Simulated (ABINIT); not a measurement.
**MgO (P6_3/mmc): bands and cutoff in G0W0 with ABINIT**

What does each rung of G0W0 on MgO (P6_3/mmc) cost, and what does it buy?

Main program and level: ABINIT 10.8.3; LDA and many-body steps on it, plane waves.

## 1. The structure

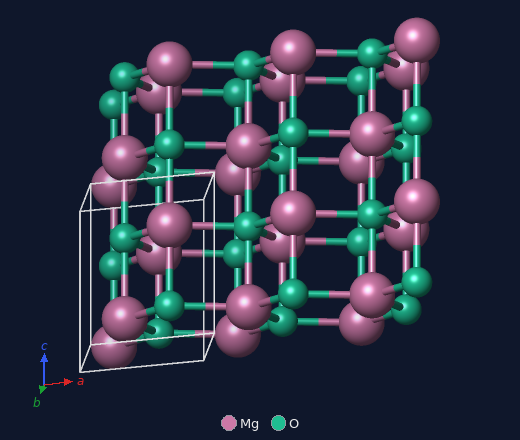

The cell as given, from a free direction (magnesium pink, oxygen teal). 3×2×2 cells are drawn.

The cell and positions are those that the Materials Project relaxed with its own functionals (PBE, PBE+U or r2SCAN), kept fixed. This is not the form that MgO usually takes at ambient conditions.

## 2. Empty states on the mesh, 3×3×4 mesh, 1140 bands

This step: ABINIT 10.8.3; DFT, LDA, plane waves, norm-conserving pseudopotentials.

The sums over transitions need many empty states on a uniform mesh; this step solves for them.

File run.abi:

```
acell 3*1.0 Angstrom
rprim 
  3.486377862706 0.000000000024 0.000000000000
  -1.743188931373 3.019291796283 0.000000000000
  0.000000000000 0.000000000000 4.178041220000
ntypat 2
znucl 12 8
natom 4
typat 1 1 2 2
xred 
  0.666666666667 0.333333333333 0.750000000000
  0.333333333333 0.666666666667 0.250000000000
  0.666666666667 0.333333333333 0.250000000000
  0.333333333333 0.666666666667 0.750000000000
pp_dirpath "pseudos"
pseudos "Mg.upf, O.upf"
ecut 38
ngkpt 3 3 4
nshiftk 1
shiftk 0 0 0
kptopt 1
chksymbreak 0
irdden 1
istwfk *1
nband 1140
prtvol 0
optdriver 6
gwr_task "HDIAGO"
paral_kgb 0
occopt 1
indata_prefix "in"
outdata_prefix "out"
tmpdata_prefix "tmp"
```

Started as:

```sh
> OMP_NUM_THREADS=1 mpirun -n 4 abinit run.abi > log
```

Output:

```text
.Version 10.8.3 of ABINIT. v10.8.2 released Aug 2026.

 Symmetries : space group P6_3/m m c (#194); Bravais hP (primitive hexag.)
[... echo of the input left out ...]
== DATASET  1 ==================================================================
-   mpi_nproc: 4, omp_nthreads: 1 (-1 if OMP is not activated)

--- !DatasetInfo
iteration_state: {dtset: 1, }
dimensions: {natom: 4, nkpt: 9, mband: 1140, nsppol: 1, nspinor: 1, nspden: 1, mpw: 3333, }
cutoff_energies: {ecut:  38.0, pawecutdg:  -1.0, }
[...]
Direct band gap semiconductor
 Fundamental gap:     3.366 (eV)
   VBM:     2.920 (eV) at k: [ 0.0000E+00,  0.0000E+00,  0.0000E+00]
   CBM:     6.286 (eV) at k: [ 0.0000E+00,  0.0000E+00,  0.0000E+00]
 Direct gap:         3.366 (eV) at k: [ 0.0000E+00,  0.0000E+00,  0.0000E+00]

== END DATASET(S) ==============================================================
================================================================================

 -outvars: echo values of variables after computation  --------
           etotal      0.0000000000E+00
            nband        1140
             nkpt           9
          spgroup         194
 [... the other variables as echoed above ...]

 Calculation completed.
```

Elapsed: 98 s, on 4 MPI ranks of Arm Neoverse V1, shared host; peak memory 2.8 GiB; 6.5 min of CPU time.

This step gave:

```yaml
gap: 3.366 eV
k_of_the_valence_top: 0, 0, 0
k_of_the_conduction_bottom: 0, 0, 0
least_direct_gap: 3.366 eV
k_points_computed: 9
lowest_point_of_the_top_converged_band_above_the_valence_top: 488.0582 eV
```

On this mesh the gap is 3.366 eV.

The density comes from a self-consistent run that is not shown.

## 3. Screening, 3×3×4 mesh, 155 bands, screening to 149.7 eV

The RPA dielectric matrix is built and inverted for each q.

This step: RPA screening on LDA, plane waves, norm-conserving pseudopotentials.

run.abi, as its differences from that of step 2:

```diff
@@ -22,10 +22,11 @@
 chksymbreak 0
-irdden 1
 istwfk *1
-nband 1140
-prtvol 0
-optdriver 6
-gwr_task "HDIAGO"
-paral_kgb 0
 occopt 1
+irdwfk 1
+optdriver 3
+nband 155
+ecuteps 5.5
+inclvkb 2
+awtr 1
+symchi 1
 indata_prefix "in"
```

Output:

```text
.Version 10.8.3 of ABINIT. v10.8.2 released Aug 2026.

 Symmetries : space group P6_3/m m c (#194); Bravais hP (primitive hexag.)
[... echo of the input left out ...]
== DATASET  1 ==================================================================
-   mpi_nproc: 4, omp_nthreads: 1 (-1 if OMP is not activated)

--- !DatasetInfo
iteration_state: {dtset: 1, }
dimensions: {natom: 4, nkpt: 9, mband: 155, nsppol: 1, nspinor: 1, nspden: 1, mpw: 3333, }
cutoff_energies: {ecut:  38.0, pawecutdg:  -1.0, }
electrons: {nelect:   3.20000000E+01, charge:   0.00000000E+00, occopt:   1.00000000E+00, tsmear:   1.00000000E-02, }

 SCREENING: Calculation of the susceptibility and dielectric matrices

 Based on a program developped by R.W. Godby, V. Olevano, G. Onida, and L. Reining.
 Incorporated in ABINIT by V. Olevano, G.-M. Rignanese, and M. Torrent.
.Using double precision arithmetic ; gwpc =  8

[... cell and pseudopotentials left out ...]
--------------------------------------------------------------------------------

 ==== K-mesh for the wavefunctions ====
 Number of points in the irreducible wedge :     9
[... list of points left out ...]
 Together with 24 symmetry operations and time-reversal symmetry
 yields    36 points in the full Brillouin Zone.

 ==== Q-mesh for the screening function ====
 Number of points in the irreducible wedge :     9
[... list of points left out ...]
 Together with 24 symmetry operations and time-reversal symmetry
 yields    36 points in the full Brillouin Zone.

 setmesh: FFT mesh size selected  =    24x   24x   32
          total number of points  =        18432

 vcoul_init : cutoff-mode = AUXILIARY_FUNCTION
 q-points for optical limit:   1
     1)      0.000010    0.000020    0.000030

- screening: taking advantage of time-reversal symmetry
- Maximum band index for partially occupied states nbvw = 16
- Remaining bands to be divided among processors   nbcw = 139
- Number of bands treated by each node ~34

 Number of electrons calculated from density =   32.0000; Expected =   32.0000
 average of density, n =  0.107820
 r_s =    1.3034
 omega_plasma =   31.6742 [eV]

 calculating chi0 at frequencies [eV] :
  1    0.000000E+00    0.000000E+00
  2    0.000000E+00    3.167424E+01

--------------------------------------------------------------------------------
  q-point number  1        q = ( 0.000000, 0.000000, 0.000000) [r.l.u.]
--------------------------------------------------------------------------------
[... chi0 elements left out ...]
 For q-point:  0.000010 0.000020 0.000030
  dielectric constant =   2.9996
  dielectric constant without local fields =   3.2370

  Average fulfillment of the sum rule on Im[epsilon] for q-point    1 :     67.27  [%]
[... wings left out ...]
  q-point number  2        q = ( 0.333333, 0.000000, 0.000000) [r.l.u.]
--------------------------------------------------------------------------------
[... chi0 elements left out ...]
  Average fulfillment of the sum rule on Im[epsilon] for q-point    2 :     72.90  [%]

 [... 7 further q-points ...]
```

It took 32 s on 4 MPI ranks; peak memory 0.93 GiB.

Numbers from this step:

```yaml
eps_infinity_with_local_fields_on_this_mesh_along_the_program_s_q_direction: 3.000
the_same_without_local_fields: 3.237
plasma_frequency: 31.67 eV
plane_waves_in_the_screening_matrix: 177
```

Local fields lower ε∞ by 7 %. On a Γ-centred mesh this coarse the value itself is usually too large, while a short band sum pulls it down.

## 4. 155 bands, 149.7 eV

The self-energy is evaluated for the states that the input lists, and the levels follow from it, in one-shot runs by the linearised quasiparticle equation.

This step: G0W0 on LDA, plane waves, norm-conserving pseudopotentials.

run.abi, as its differences from that of step 3:

```diff
@@ -25,8 +25,17 @@
 irdwfk 1
-optdriver 3
+optdriver 4
 nband 155
+gwcalctyp 0
+ecutsigx 38
+symsigma 1
+nkptgw 2
+kptgw 
+  0.0000000000 0.0000000000 0.0000000000
+  0.0000000000 0.0000000000 0.5000000000
+bdgw 
+  14 18
+  13 18
 ecuteps 5.5
-inclvkb 2
-awtr 1
-symchi 1
+irdscr 1
+ppmodel 1
 indata_prefix "in"
```

Output:

```text
.Version 10.8.3 of ABINIT. v10.8.2 released Aug 2026.

 Symmetries : space group P6_3/m m c (#194); Bravais hP (primitive hexag.)
[... echo of the input left out ...]
== DATASET  1 ==================================================================
-   mpi_nproc: 4, omp_nthreads: 1 (-1 if OMP is not activated)

--- !DatasetInfo
iteration_state: {dtset: 1, }
dimensions: {natom: 4, nkpt: 9, mband: 155, nsppol: 1, nspinor: 1, nspden: 1, mpw: 3333, }
cutoff_energies: {ecut:  38.0, pawecutdg:  -1.0, }
electrons: {nelect:   3.20000000E+01, charge:   0.00000000E+00, occopt:   1.00000000E+00, tsmear:   1.00000000E-02, }

 SIGMA: Calculation of the GW corrections

 Based on a program developped by R.W. Godby, V. Olevano, G. Onida, and L. Reining.
 Incorporated in ABINIT by V. Olevano, G.-M. Rignanese, and M. Torrent.
.Using double precision arithmetic ; gwpc =  8

[... cell and pseudopotentials left out ...]
--------------------------------------------------------------------------------

 ==== K-mesh for the wavefunctions ====
 Number of points in the irreducible wedge :     9
[... list of points left out ...]
 Together with 24 symmetry operations and time-reversal symmetry
 yields    36 points in the full Brillouin Zone.

 ==== Q-mesh for screening function ====
 Number of points in the irreducible wedge :     9
[... list of points left out ...]
 Together with 24 symmetry operations and time-reversal symmetry
 yields    36 points in the full Brillouin Zone.

 vcoul_init : cutoff-mode = AUXILIARY_FUNCTION
 q-points for optical limit:   1
     1)      0.000010    0.000020    0.000030
 setmesh: FFT mesh size selected  =    36x   36x   48
          total number of points  =        62208

 Number of electrons calculated from density =   32.0000; Expected =   32.0000
 average of density, n =  0.107820
 r_s =    1.3034
 omega_plasma =   31.6742 [eV]

 === KS Band Gaps ===
  >>>> For spin  1
   Minimum direct gap =   3.3664 [eV], located at k-point      :   0.0000  0.0000  0.0000
   Fundamental gap    =   3.3664 [eV], Top of valence bands at :   0.0000  0.0000  0.0000
                                       Bottom of conduction at :   0.0000  0.0000  0.0000
 SIGMA fundamental parameters:
 PLASMON POLE MODEL  1
 number of plane-waves for SigmaX                 3327
 number of plane-waves for SigmaC and W            177
 number of plane-waves for wavefunctions          3327
 number of bands                                   155
 number of independent spin polarizations            1
 number of spinorial components                      1
 number of k-points in IBZ                           9
 number of q-points in IBZ                           9
 number of symmetry operations                      24
 number of k-points in BZ                           36
 number of q-points in BZ                           36
 number of frequencies for dSigma/dE                 9
 frequency step for dSigma/dE [eV]                0.25
 number of omega for Sigma on real axis              0
 max omega for Sigma on real axis  [eV]           0.00
 zcut for avoiding poles [eV]                     0.10

 EPSILON^-1 parameters (SCR file):
 dimension of the eps^-1 matrix on file            177
 dimension of the eps^-1 matrix used               177
 number of plane-waves for wavefunctions          3327
 number of bands                                   155
 number of q-points in IBZ                           9
 number of frequencies                               2
 number of real frequencies                          1
 number of imag frequencies                          1

 matrix elements of self-energy operator (all in [eV])

 Perturbative Calculation

--- !SelfEnergy_ee
iteration_state: {dtset: 1, }
kpoint     : [   0.000,    0.000,    0.000, ]
spin       : 1
KS_gap     :    3.366
QP_gap     :    5.654
Delta_QP_KS:    2.287
data: !SigmaeeData |
     Band     E0 <VxcDFT>   SigX SigC(E0)      Z dSigC/dE  Sig(E)    E-E0       E
       14   2.123 -18.920 -24.451   3.924   0.800  -0.251 -20.205  -1.284   0.838
       15   2.123 -18.920 -24.451   3.924   0.800  -0.251 -20.205  -1.284   0.838
       16   2.920 -19.927 -25.206   3.861   0.802  -0.247 -21.064  -1.137   1.783
       17   6.286 -11.373  -6.894  -3.141   0.859  -0.164 -10.223   1.150   7.436
       18  12.186 -10.863  -5.032  -3.970   0.865  -0.156  -9.253   1.610  13.796

--- !SelfEnergy_ee
iteration_state: {dtset: 1, }
kpoint     : [   0.000,    0.000,    0.500, ]
spin       : 1
KS_gap     :    7.649
QP_gap     :   10.386
Delta_QP_KS:    2.736
data: !SigmaeeData |
     Band     E0 <VxcDFT>   SigX SigC(E0)      Z dSigC/dE  Sig(E)    E-E0       E
       13   1.635 -18.628 -24.305   4.000   0.797  -0.254 -19.965  -1.337   0.298
       14   1.635 -18.628 -24.305   4.000   0.797  -0.254 -19.965  -1.337   0.298
       15   1.635 -18.628 -24.305   4.000   0.797  -0.254 -19.965  -1.337   0.298
       16   1.635 -18.628 -24.305   4.000   0.797  -0.254 -19.965  -1.337   0.298
       17   9.284 -12.548  -7.592  -3.305   0.847  -0.180 -11.148   1.400  10.684
       18   9.284 -12.548  -7.592  -3.305   0.847  -0.180 -11.148   1.400  10.684

== END DATASET(S) ==============================================================
================================================================================

 -outvars: echo values of variables after computation  --------
           etotal      0.0000000000E+00
            nband         155
             nkpt           9
          spgroup         194
 [... the other variables as echoed above ...]

 Calculation completed.
```

Run time: 8.8 s. Hardware: 4 MPI ranks; peak memory 0.83 GiB.

Numbers from this step:

| Property | Result |
| --- | --- |
| G0W0 gap on the points computed | 5.653 eV |
| starting gap on the mesh | 3.366 eV |
| k of the valence top | 0, 0, 0 |
| k of the conduction bottom | 0, 0, 0 |
| Z at the valence top | 0.802 |
| Z at the conduction bottom | 0.859 |
| least direct G0W0 gap on the computed points | 5.653 eV |

The gap on the mesh goes from 3.37 eV to 5.65 eV, a correction of +2.29 eV.

## 5. Screening, 3×3×4 mesh, 237 bands, screening to 203.5 eV

This step: RPA screening on LDA, plane waves, norm-conserving pseudopotentials.

run.abi, as its differences from that of step 4:

```diff
@@ -25,17 +25,8 @@
 irdwfk 1
-optdriver 4
-nband 155
-gwcalctyp 0
-ecutsigx 38
-symsigma 1
-nkptgw 2
-kptgw 
-  0.0000000000 0.0000000000 0.0000000000
-  0.0000000000 0.0000000000 0.5000000000
-bdgw 
-  14 18
-  13 18
-ecuteps 5.5
-irdscr 1
-ppmodel 1
+optdriver 3
+nband 237
+ecuteps 7.48
+inclvkb 2
+awtr 1
+symchi 1
 indata_prefix "in"
```

Output:

```text
.Version 10.8.3 of ABINIT. v10.8.2 released Aug 2026.

 Symmetries : space group P6_3/m m c (#194); Bravais hP (primitive hexag.)
[... echo of the input left out ...]
== DATASET  1 ==================================================================
-   mpi_nproc: 4, omp_nthreads: 1 (-1 if OMP is not activated)

--- !DatasetInfo
iteration_state: {dtset: 1, }
dimensions: {natom: 4, nkpt: 9, mband: 237, nsppol: 1, nspinor: 1, nspden: 1, mpw: 3333, }
cutoff_energies: {ecut:  38.0, pawecutdg:  -1.0, }
electrons: {nelect:   3.20000000E+01, charge:   0.00000000E+00, occopt:   1.00000000E+00, tsmear:   1.00000000E-02, }

 SCREENING: Calculation of the susceptibility and dielectric matrices

 Based on a program developped by R.W. Godby, V. Olevano, G. Onida, and L. Reining.
 Incorporated in ABINIT by V. Olevano, G.-M. Rignanese, and M. Torrent.
.Using double precision arithmetic ; gwpc =  8

[... cell and pseudopotentials left out ...]
--------------------------------------------------------------------------------

 ==== K-mesh for the wavefunctions ====
 Number of points in the irreducible wedge :     9
[... list of points left out ...]
 Together with 24 symmetry operations and time-reversal symmetry
 yields    36 points in the full Brillouin Zone.

 ==== Q-mesh for the screening function ====
 Number of points in the irreducible wedge :     9
[... list of points left out ...]
 Together with 24 symmetry operations and time-reversal symmetry
 yields    36 points in the full Brillouin Zone.

 setmesh: FFT mesh size selected  =    24x   24x   32
          total number of points  =        18432

 vcoul_init : cutoff-mode = AUXILIARY_FUNCTION
 q-points for optical limit:   1
     1)      0.000010    0.000020    0.000030

- screening: taking advantage of time-reversal symmetry
- Maximum band index for partially occupied states nbvw = 16
- Remaining bands to be divided among processors   nbcw = 221
- Number of bands treated by each node ~55

 Number of electrons calculated from density =   32.0000; Expected =   32.0000
 average of density, n =  0.107820
 r_s =    1.3034
 omega_plasma =   31.6742 [eV]

 calculating chi0 at frequencies [eV] :
  1    0.000000E+00    0.000000E+00
  2    0.000000E+00    3.167424E+01

--------------------------------------------------------------------------------
  q-point number  1        q = ( 0.000000, 0.000000, 0.000000) [r.l.u.]
--------------------------------------------------------------------------------
[... chi0 elements left out ...]
 For q-point:  0.000010 0.000020 0.000030
  dielectric constant =   2.9957
  dielectric constant without local fields =   3.2406

  Average fulfillment of the sum rule on Im[epsilon] for q-point    1 :     78.59  [%]
[... wings left out ...]
  q-point number  2        q = ( 0.333333, 0.000000, 0.000000) [r.l.u.]
--------------------------------------------------------------------------------
[... chi0 elements left out ...]
  Average fulfillment of the sum rule on Im[epsilon] for q-point    2 :     83.49  [%]

 [... 7 further q-points ...]
```

The job ended after 64 s (4 MPI ranks; peak memory 1.2 GiB).

Numbers from this step:

```yaml
eps_infinity_with_local_fields_on_this_mesh_along_the_program_s_q_direction: 2.996
the_same_without_local_fields: 3.241
plasma_frequency: 31.67 eV
plane_waves_in_the_screening_matrix: 279
```

[end of part 1 of 2]

[Paths, hosts, dates, memory and timing lines, banners, echoed tables and standing remarks are left out of the program output.]

[Logs are printed without paths, hosts, clocks, repeated set-up lines and the standing remarks that a program may print on its own settings, such as how far it seeks lower states.]

[Runs of the session that timed out or met a known fault of the program may be left out.]

[Hosts, paths, dates, database ids (printed as entryN), source tags and the programs' standing remarks are cut or masked in the printed files.]

[G0W0 gaps are taken among the corrected bands and points alone; a level outside them can change the order at an edge.]

[Where the unnamed code stands beside ABINIT at settings called matched, ABINIT's density can come from a denser mesh and the files from another edition; pairs whose starting gaps differed by over 0.03 eV were left out, so agreement reads better than it is.]
